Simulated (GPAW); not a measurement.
Consider VInO4 (Cmcm).

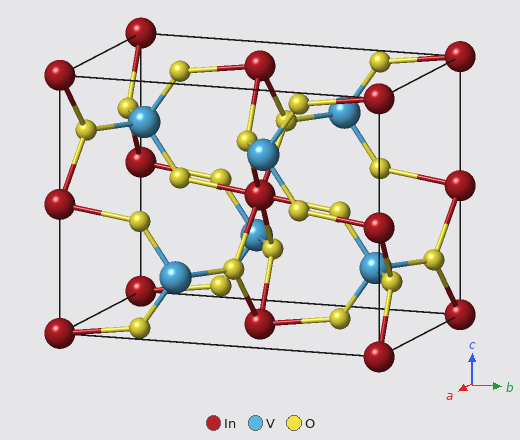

The structure (indium red, vanadium blue, oxygen yellow). Some periodic images of atoms are drawn too.

```xyz
12
Lattice="2.8825 -4.2710 0.0000 2.8825 4.2710 0.0000 0.0000 0.0000 6.5920" Properties=species:S:1:pos:R:3 pbc="T T T"
In    0.0000    0.0000    3.2960
In    0.0000    0.0000    0.0000
V     2.8825    1.1738    4.9440
V     2.8825   -1.1738    1.6480
O     1.3876   -0.1819    1.6480
O     4.3774    0.1819    4.9440
O     1.3876    0.1819    4.9440
O     4.3774   -0.1819    1.6480
O     2.8825   -2.1329    3.0099
O     2.8825    2.1329    6.3059
O     2.8825    2.1329    3.5821
O     2.8825   -2.1329    0.2861
```

Absorber: atom 3, with 2 O at 1.67 Å and 2 O at 1.79 Å (distorted tetrahedral, site symmetry m2m). Method: GPAW, LDA + U (V 4 eV), full core hole (charged cell), 12-atom cell with 5.2 Å between holes, 3×3×3 k points, dipole transitions, Gaussian full width 1.01 eV up to 4 eV, rising linearly to 3.5 eV at 25 eV.

**Question.** Where do the maxima of the V K edge fall?

Main maxima up to 30 eV above the zero (height): 1.5 eV (3.49), 5.2 eV (0.32) and 19.7 eV (2.52). A K edge sees empty p states, which here mix into the lowest empty bands, so that weight starts at the zero. The total-energy difference plus the lowest empty eigenvalue puts the zero at 5448.25 eV. The tabulated edge of the element is 5465 eV. The functional and the charged cell's background leave an error in such absolute values: in the free atom LDA prices this hole 14.0 eV below PBE (computed apart), and PBE is itself good to a few eV.

The V K spectrum (energy from the lowest empty level; intensity scaled to a mean of 1 over the first 20 eV; polarised curves are means over the symmetry-equivalent atoms):

```csv
E (eV),isotropic,ε ∥ x,ε ∥ y,ε ∥ z
-2.0,0.00,0.00,0.00,0.00
-0.5,0.02,0.01,0.03,0.02
1.0,2.18,1.38,2.48,2.68
2.5,0.38,0.15,0.32,0.66
4.0,0.11,0.10,0.11,0.12
5.5,0.29,0.20,0.18,0.50
7.0,0.11,0.10,0.12,0.11
8.5,0.42,0.41,0.46,0.39
10.0,0.51,0.51,0.65,0.36
11.5,0.72,0.83,0.84,0.50
13.0,0.93,1.27,1.03,0.48
14.5,1.26,1.54,1.37,0.87
16.0,1.35,1.18,1.53,1.35
17.5,1.91,1.95,1.64,2.13
19.0,2.42,2.87,2.35,2.06
20.5,2.42,3.32,2.54,1.40
22.0,1.92,2.63,1.84,1.28
23.5,1.57,1.81,1.46,1.44
25.0,1.43,1.30,1.43,1.55
26.5,1.49,1.15,1.52,1.78
28.0,1.51,1.25,1.52,1.75
29.5,1.48,1.49,1.44,1.51
31.0,1.57,1.78,1.50,1.42
```

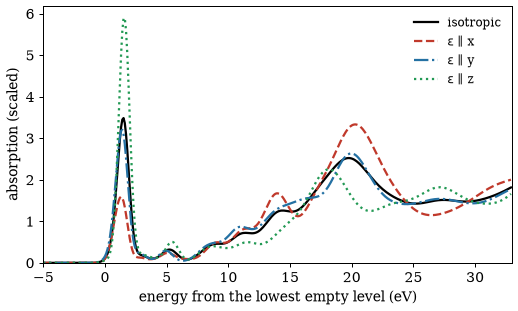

The V K edge.

The hole lies in one spin channel, while the script sums the empty states of both and takes the lower zero; where the two channels are split, this blurs and shifts the curve. Quadrupole 1s→3d transitions, which feed the pre-edge, are not in the dipole spectrum. The starting moments shrank to 0.00 μB or less, so this is hardly a magnetic state. The holes are only 5.2 Å apart, so the shape is probably not converged with cell size; no larger cell was run here. The mesh is coarse (0.44 Å⁻¹ between points), so small maxima may be mesh ripples. Lifetime broadening is put in by hand, and intensities beyond about 20 eV depend on it and on the partial waves. The structure is a published determination, not relaxed.

What the underlying runs cost (GPAW, LDA+U, spin-polarised, VInO4, 12 atoms, cutoff 500 eV), all on 4 MPI ranks of Arm Neoverse V1, shared host:

| run | k-mesh | spectrum's k-mesh | empty bands | core hole | wall time |
| --- | --- | --- | --- | --- | --- |
| SCF | 3×3×2 | – | – | – | 55 s |
| core-level spectrum | 3×3×3 | 3×3×3 | 109 | FCH | 2.3 min |

[Banner, clock and machine lines of the logs are left out without a mark of their own.]

[Logs are printed without paths, hosts, clocks, repeated set-up lines and the standing remarks that a program may print on its own settings, such as how far it seeks lower states.]

[Hosts, paths, dates, database ids (printed as entryN), source tags and the programs' standing remarks are cut or masked in the printed files.]

[Lists of maxima count a maximum above −3 eV only where it reaches 4 % of the highest in the window and stands out from its surroundings by 2 % of it (1.5 % where it reaches 55 %); shoulders and weaker maxima are passed over, and of the rest the first, up to two pre-edge ones and the few strongest are named.]
